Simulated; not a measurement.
# 1,4-phenylene with amine ends, between Au (111) faces with adatoms

Aim: how well does this molecule conduct, and through which levels?

The experiment to be reproduced. STM break junctions of 1,4-benzenediamine between gold in solution at room temperature and 25 mV gave a most frequent conductance of 0.0064 ± 0.0004 G0 (Venkataraman et al., Nano Lett. (2006), arXiv:cond-mat/0603281).

Method: DFT PBE, plane waves, PAW; relaxation of a junction, electrodes held but for their tips, in the first sound run; inputs show where later runs differ.

## Step 1: Starting point

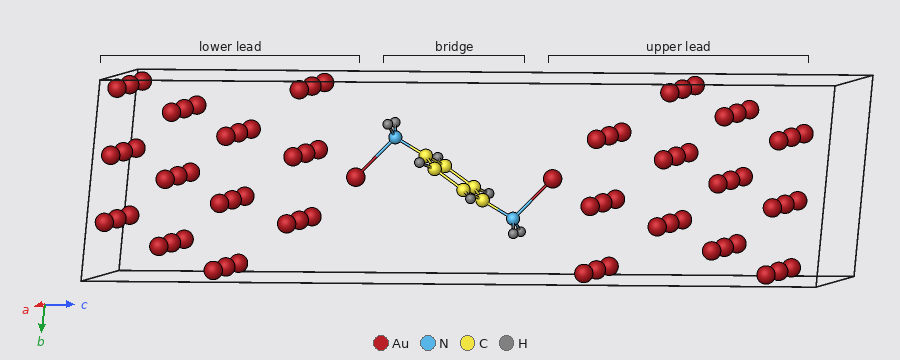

The cell as given, from the side, with the c axis across the page (gold red, nitrogen blue, carbon yellow, hydrogen grey).

The cell holds 90 atoms: 74 Au, 2 N, 6 C and 8 H. Cell: a = 8.825 Å, b = 8.825 Å, c = 29.061 Å, α = 90.0°, β = 90.0°, γ = 60.0°. Electrodes: Au (111) 3x3 face with an adatom; the apex atoms were set 7.782 Å apart; the free molecule is Nc1ccc(N)cc1. Regions: lower lead, 37 atoms (37 Au); bridge, 16 atoms (2 N, 6 C and 8 H); upper lead, 37 atoms (37 Au). The structure is stacked along c, and the current runs across the ab planes.

## Step 2: Relaxation of the scattering region

The bridge and the electrodes' tips relax, while 72 atoms stay at the lead's spacing, so that the ends still repeat as a lead.

File input.yaml:

```yaml
crystal:
  lattice:
    - [8.8246926292, 0.0, 0.0]
    - [4.4123463146, 7.6424079975, 0.0]
    - [0.0, 0.0, 29.0614331031]
  atoms:
    - { symbol: Au, position: [0.722222222, 0.722222222, 0.0] }
    - { symbol: Au, position: [0.722222222, 0.055555556, 0.0] }
    - { symbol: Au, position: [0.722222222, 0.388888889, 0.0] }
    - { symbol: Au, position: [0.055555556, 0.722222222, 0.0] }
    - { symbol: Au, position: [0.055555556, 0.055555556, 0.0] }
    - { symbol: Au, position: [0.055555556, 0.388888889, 0.0] }
    - { symbol: Au, position: [0.388888889, 0.722222222, 0.0] }
    - { symbol: Au, position: [0.388888889, 0.055555556, 0.0] }
    - { symbol: Au, position: [0.388888889, 0.388888889, 0.0] }
    - { symbol: Au, position: [0.833333333, 0.833333333, 0.082644827] }
    - { symbol: Au, position: [0.833333333, 0.166666667, 0.082644827] }
    - { symbol: Au, position: [0.833333333, 0.5, 0.082644827] }
    - { symbol: Au, position: [0.166666667, 0.833333333, 0.082644827] }
    - { symbol: Au, position: [0.166666667, 0.166666667, 0.082644827] }
    - { symbol: Au, position: [0.166666667, 0.5, 0.082644827] }
    - { symbol: Au, position: [0.5, 0.833333333, 0.082644827] }
    - { symbol: Au, position: [0.5, 0.166666667, 0.082644827] }
    - { symbol: Au, position: [0.5, 0.5, 0.082644827] }
    - { symbol: Au, position: [0.944444444, 0.944444444, 0.165289655] }
    - { symbol: Au, position: [0.944444444, 0.277777778, 0.165289655] }
    - { symbol: Au, position: [0.944444444, 0.611111111, 0.165289655] }
    - { symbol: Au, position: [0.277777778, 0.944444444, 0.165289655] }
    - { symbol: Au, position: [0.277777778, 0.277777778, 0.165289655] }
    - { symbol: Au, position: [0.277777778, 0.611111111, 0.165289655] }
    - { symbol: Au, position: [0.611111111, 0.944444444, 0.165289655] }
    - { symbol: Au, position: [0.611111111, 0.277777778, 0.165289655] }
    - { symbol: Au, position: [0.611111111, 0.611111111, 0.165289655] }
    - { symbol: Au, position: [0.055555556, 0.055555556, 0.247934482] }
    - { symbol: Au, position: [0.055555556, 0.388888889, 0.247934482] }
    - { symbol: Au, position: [0.055555556, 0.722222222, 0.247934482] }
    - { symbol: Au, position: [0.388888889, 0.055555556, 0.247934482] }
    - { symbol: Au, position: [0.388888889, 0.388888889, 0.247934482] }
    - { symbol: Au, position: [0.388888889, 0.722222222, 0.247934482] }
    - { symbol: Au, position: [0.722222222, 0.055555556, 0.247934482] }
    - { symbol: Au, position: [0.722222222, 0.388888889, 0.247934482] }
    - { symbol: Au, position: [0.722222222, 0.722222222, 0.247934482] }
    - { symbol: Au, position: [0.5, 0.5, 0.324794171] }
    - { symbol: "N", position: [0.602628075, 0.294681014, 0.378583829] }
    - { symbol: C, position: [0.55600678, 0.387952084, 0.420014722] }
    - { symbol: C, position: [0.662467299, 0.446760889, 0.439081182] }
    - { symbol: C, position: [0.609271724, 0.553184527, 0.478273878] }
    - { symbol: C, position: [0.443992944, 0.612048127, 0.497340443] }
    - { symbol: C, position: [0.337532371, 0.553239471, 0.478273938] }
    - { symbol: C, position: [0.390727975, 0.446815815, 0.439081245] }
    - { symbol: "N", position: [0.397371772, 0.705319067, 0.538771365] }
    - { symbol: H, position: [0.733783158, 0.223414225, 0.373359101] }
    - { symbol: H, position: [0.542698462, 0.223453186, 0.373359038] }
    - { symbol: H, position: [0.789105886, 0.408769068, 0.423949649] }
    - { symbol: H, position: [0.697951756, 0.591133084, 0.493405301] }
    - { symbol: H, position: [0.210893686, 0.591231424, 0.493405415] }
    - { symbol: H, position: [0.302047897, 0.40886743, 0.42394979] }
    - { symbol: H, position: [0.457301417, 0.776546833, 0.543996142] }
    - { symbol: H, position: [0.266216658, 0.776585777, 0.543996152] }
    - { symbol: Au, position: [0.5, 0.5, 0.592561001] }
    - { symbol: Au, position: [0.277777778, 0.277777778, 0.669420691] }
    - { symbol: Au, position: [0.277777778, 0.611111111, 0.669420691] }
    - { symbol: Au, position: [0.277777778, 0.944444444, 0.669420691] }
    - { symbol: Au, position: [0.611111111, 0.277777778, 0.669420691] }
    - { symbol: Au, position: [0.611111111, 0.611111111, 0.669420691] }
    - { symbol: Au, position: [0.611111111, 0.944444444, 0.669420691] }
    - { symbol: Au, position: [0.944444444, 0.277777778, 0.669420691] }
    - { symbol: Au, position: [0.944444444, 0.611111111, 0.669420691] }
    - { symbol: Au, position: [0.944444444, 0.944444444, 0.669420691] }
    - { symbol: Au, position: [0.388888889, 0.388888889, 0.752065518] }
    - { symbol: Au, position: [0.388888889, 0.722222222, 0.752065518] }
    - { symbol: Au, position: [0.388888889, 0.055555556, 0.752065518] }
    - { symbol: Au, position: [0.722222222, 0.388888889, 0.752065518] }
    - { symbol: Au, position: [0.722222222, 0.722222222, 0.752065518] }
    - { symbol: Au, position: [0.722222222, 0.055555556, 0.752065518] }
    - { symbol: Au, position: [0.055555556, 0.388888889, 0.752065518] }
    - { symbol: Au, position: [0.055555556, 0.722222222, 0.752065518] }
    - { symbol: Au, position: [0.055555556, 0.055555556, 0.752065518] }
    - { symbol: Au, position: [0.5, 0.5, 0.834710345] }
    - { symbol: Au, position: [0.5, 0.833333333, 0.834710345] }
    - { symbol: Au, position: [0.5, 0.166666667, 0.834710345] }
    - { symbol: Au, position: [0.833333333, 0.5, 0.834710345] }
    - { symbol: Au, position: [0.833333333, 0.833333333, 0.834710345] }
    - { symbol: Au, position: [0.833333333, 0.166666667, 0.834710345] }
    - { symbol: Au, position: [0.166666667, 0.5, 0.834710345] }
    - { symbol: Au, position: [0.166666667, 0.833333333, 0.834710345] }
    - { symbol: Au, position: [0.166666667, 0.166666667, 0.834710345] }
    - { symbol: Au, position: [0.611111111, 0.611111111, 0.917355173] }
    - { symbol: Au, position: [0.611111111, 0.944444444, 0.917355173] }
    - { symbol: Au, position: [0.611111111, 0.277777778, 0.917355173] }
    - { symbol: Au, position: [0.944444444, 0.611111111, 0.917355173] }
    - { symbol: Au, position: [0.944444444, 0.944444444, 0.917355173] }
    - { symbol: Au, position: [0.944444444, 0.277777778, 0.917355173] }
    - { symbol: Au, position: [0.277777778, 0.611111111, 0.917355173] }
    - { symbol: Au, position: [0.277777778, 0.944444444, 0.917355173] }
    - { symbol: Au, position: [0.277777778, 0.277777778, 0.917355173] }
kpoints:
  mp_grid: { grid: [2, 2, 1] }
scf:
  occupations: { method: fermi_dirac, width: 0.1 }
hamiltonian:
  xc: pbe
relax:
  constraints:
    - { sites: [0, 1, 2, 3, 4, 5, 6, 7, 8, 9, 10, 11, 12, 13, 14, 15, 16, 17, 18, 19, 20, 21, 22, 23, 24, 25, 26, 27, 28, 29, 30, 31, 32, 33, 34, 35, 54, 55, 56, 57, 58, 59, 60, 61, 62, 63, 64, 65, 66, 67, 68, 69, 70, 71, 72, 73, 74, 75, 76, 77, 78, 79, 80, 81, 82, 83, 84, 85, 86, 87, 88, 89] }
  f_tol: 0.05
  max_steps: 35
```

Started as:

```
> dft run input.yaml --threads 16 --pin off --max-ram 61440MiB --backend cuda --events-out ev --progress --plain --runs-dir out
```

Numbers of over 12 decimals in the logs are rounded to 6 here.

The log of the run:

```text
Warning: the atoms were moved onto the symmetric positions of the space group found under crystal.symmetry.tolerance 1.0e-5 (fractional; no operation is sought that the atoms, as they stand in a round, miss by more than twice it, and no atom is moved by as much as it), and the run uses the moved positions. Before a round's move an operation carried an atom to 4.78e-6 Å from where it should land, the largest such dist [...]
[...]
SCF 1 converged in 7 iterations: F = -975443.090730 eV  dr2 = 7.64e-6
[...]
SCF 2 converged in 6 iterations: F = -975443.258478 eV  dr2 = 3.42e-6
[...]
SCF 3 converged in 5 iterations: F = -975443.327888 eV  dr2 = 4.63e-6
[...]
SCF 4 converged in 5 iterations: F = -975443.329939 eV  dr2 = 6.95e-7
[...]
SCF 5 converged in 6 iterations: F = -975443.334737 eV  dr2 = 5.79e-8
[...]
SCF 6 converged in 4 iterations: F = -975443.335493 eV  dr2 = 2.26e-6
[...]
SCF 7 converged in 3 iterations: F = -975443.335494 eV  dr2 = 5.40e-8
[...]
SCF converged after 3 iterations
[...]
- { symbol: Au, position: [0.388889, 0.388889, 0.247934] }
    - { symbol: Au, position: [0.388889, 0.722222, 0.247934] }
    - { symbol: Au, position: [0.722222, 0.055555556, 0.247934] }
    - { symbol: Au, position: [0.722222, 0.388889, 0.247934] }
    - { symbol: Au, position: [0.722222, 0.722222, 0.247934] }
    - { symbol: Au, position: [0.493836, 0.512324, 0.320539] }
    - { symbol: N, position: [0.597502, 0.304950, 0.376622] }
    - { symbol: C, position: [0.552321, 0.395333, 0.419431] }
    - { symbol: C, position: [0.663340, 0.447834, 0.439118] }
    - { symbol: C, position: [0.611211, 0.552118, 0.478237] }
    - { symbol: C, position: [0.447679, 0.604667, 0.497924] }
    - { symbol: C, position: [0.336660, 0.552166, 0.478237] }
    - { symbol: C, position: [0.388789, 0.447882, 0.439118] }
    - { symbol: N, position: [0.402498, 0.695050, 0.540733] }
    - { symbol: H, position: [0.728820, 0.230743, 0.370862] }
    - { symbol: H, position: [0.540357, 0.230775, 0.370862] }
    - { symbol: H, position: [0.789609, 0.409287, 0.423282] }
    - { symbol: H, position: [0.698960, 0.590628, 0.494073] }
    - { symbol: H, position: [0.210391, 0.590713, 0.494073] }
    - { symbol: H, position: [0.301040, 0.409372, 0.423282] }
    - { symbol: H, position: [0.459643, 0.769225, 0.546493] }
    - { symbol: H, position: [0.271180, 0.769257, 0.546493] }
    - { symbol: Au, position: [0.506164, 0.487676, 0.596816] }
    - { symbol: Au, position: [0.277778, 0.277778, 0.669421] }
    - { symbol: Au, position: [0.277777778, 0.611111, 0.669421] }
    - { symbol: Au, position: [0.277778, 0.944444, 0.669421] }
    - { symbol: Au, position: [0.611111, 0.277778, 0.669421] }
    - { symbol: Au, position: [0.611111, 0.611111, 0.669421] }
    - { symbol: Au, position: [0.611111111, 0.944444, 0.669421] }
    - { symbol: Au, position: [0.944444, 0.277778, 0.669421] }
    - { symbol: Au, position: [0.944444, 0.611111, 0.669421] }
    - { symbol: Au, position: [0.944444, 0.944444, 0.669421] }
    - { symbol: Au, position: [0.388889, 0.388889, 0.752066] }
    - { symbol: Au, position: [0.388889, 0.722222, 0.752066] }
    - { symbol: Au, position: [0.388889, 0.055555556, 0.752066] }
    - { symbol: Au, position: [0.722222, 0.388889, 0.752066] }
    - { symbol: Au, position: [0.722222, 0.722222, 0.752066] }
    - { symbol: Au, position: [0.722222, 0.055555556, 0.752066] }
    - { symbol: Au, position: [0.055556, 0.388889, 0.752066] }
    - { symbol: Au, position: [0.055556, 0.722222, 0.752066] }
    - { symbol: Au, position: [0.055556, 0.055555556, 0.752066] }
    - { symbol: Au, position: [0.5, 0.5, 0.834710] }
    - { symbol: Au, position: [0.500000, 0.833333, 0.834710] }
    - { symbol: Au, position: [0.5, 0.166667, 0.834710] }
    - { symbol: Au, position: [0.833333, 0.5, 0.834710] }
    - { symbol: Au, position: [0.833333, 0.833333, 0.834710] }
    - { symbol: Au, position: [0.833333, 0.166667, 0.834710] }
    - { symbol: Au, position: [0.166667, 0.5, 0.834710] }
    - { symbol: Au, position: [0.166667, 0.833333, 0.834710] }
    - { symbol: Au, position: [0.166667, 0.166667, 0.834710] }
    - { symbol: Au, position: [0.611111, 0.611111, 0.917355] }
    - { symbol: Au, position: [0.611111111, 0.944444, 0.917355] }
    - { symbol: Au, position: [0.611111, 0.277778, 0.917355] }
    - { symbol: Au, position: [0.944444, 0.611111, 0.917355] }
    - { symbol: Au, position: [0.944444, 0.944444, 0.917355] }
    - { symbol: Au, position: [0.944444, 0.277778, 0.917355] }
    - { symbol: Au, position: [0.277777778, 0.611111, 0.917355] }
    - { symbol: Au, position: [0.277778, 0.944444, 0.917355] }
    - { symbol: Au, position: [0.277778, 0.277778, 0.917355] }
```

The job ended after 11 s (1 × NVIDIA GB200 with 16 threads of Arm Neoverse V2, shared host; peak memory 1.9 GiB).

Relaxation path:

```csv
step,energy less that of the first step (eV),largest force component (eV/Å)
1,0.0000,1.2678
2,-0.1677,0.7931
3,-0.2372,0.2162
4,-0.2392,0.1224
5,-0.2440,0.1293
6,-0.2448,0.0367
7,-0.2448,0.0367
```

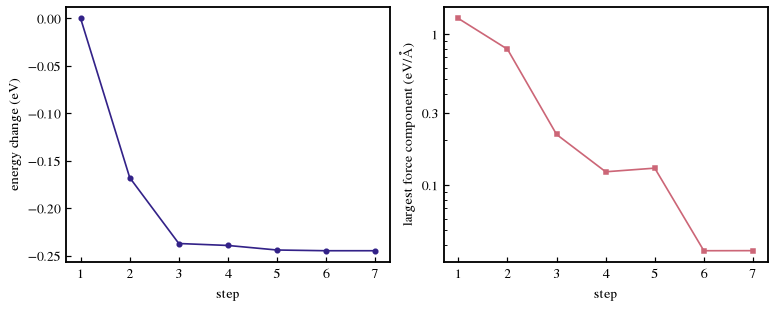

Energy and largest force along the relaxation.

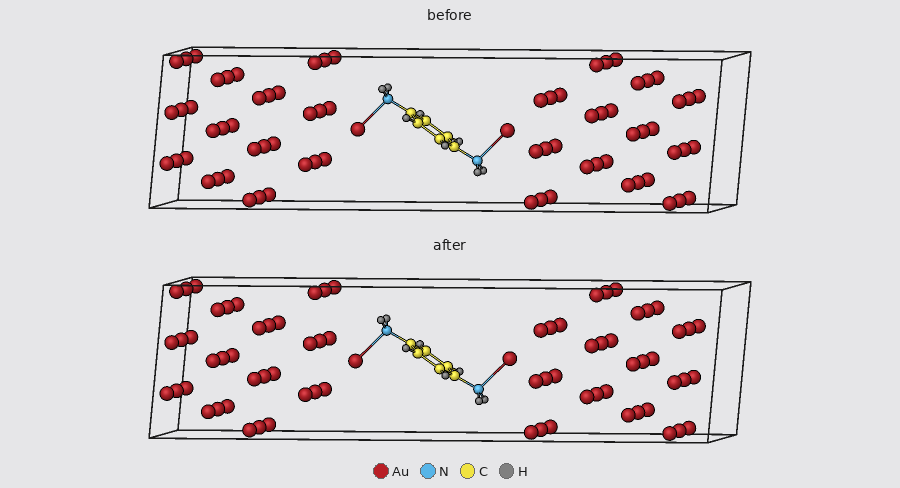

The structure before and after the relaxation, drawn at the same scale.

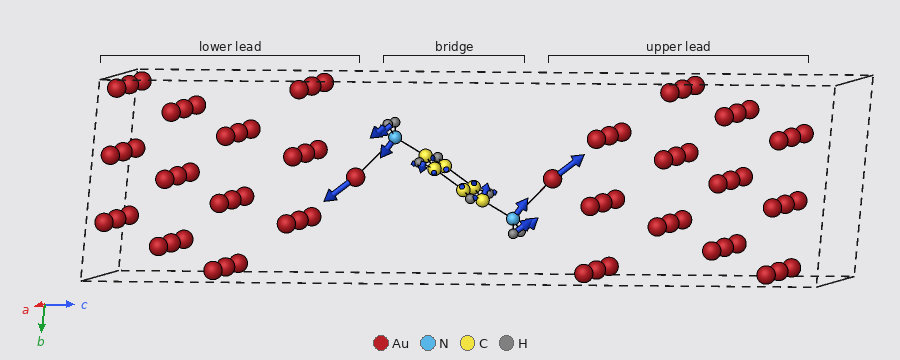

Displacements in the relaxation, exaggerated; the longest in the cell stands for 0.16 Å.

The atoms that moved most (Å):

```csv
atom,dx,dy,dz,length
Au37,0.000,0.094,-0.124,0.155
Au54,0.000,-0.094,0.124,0.155
N45,0.000,-0.078,0.057,0.097
N38,0.000,0.078,-0.057,0.097
H46,-0.011,0.056,-0.073,0.092
H53,0.011,-0.056,0.073,0.092
H47,0.012,0.056,-0.073,0.092
H52,-0.012,-0.056,0.073,0.092
```

This step gave:

```
energy at zero smearing : -975442.7312 eV
```

The largest force component on a free atom ends at 0.037 eV/Å, under the limit of 0.05. The apex atoms end 8.03 Å apart, and their nearest bridge atoms lie at 2.27 Å (Au–N) and 2.27 Å (Au–N).

[end of part 1 of 3]

[Logs are printed without paths, hosts, clocks, repeated set-up lines and the standing remarks that a program may print on its own settings, such as how far it seeks lower states.]

[Hosts, paths, dates, database ids (printed as entryN), source tags and the programs' standing remarks are cut or masked in the printed files.]
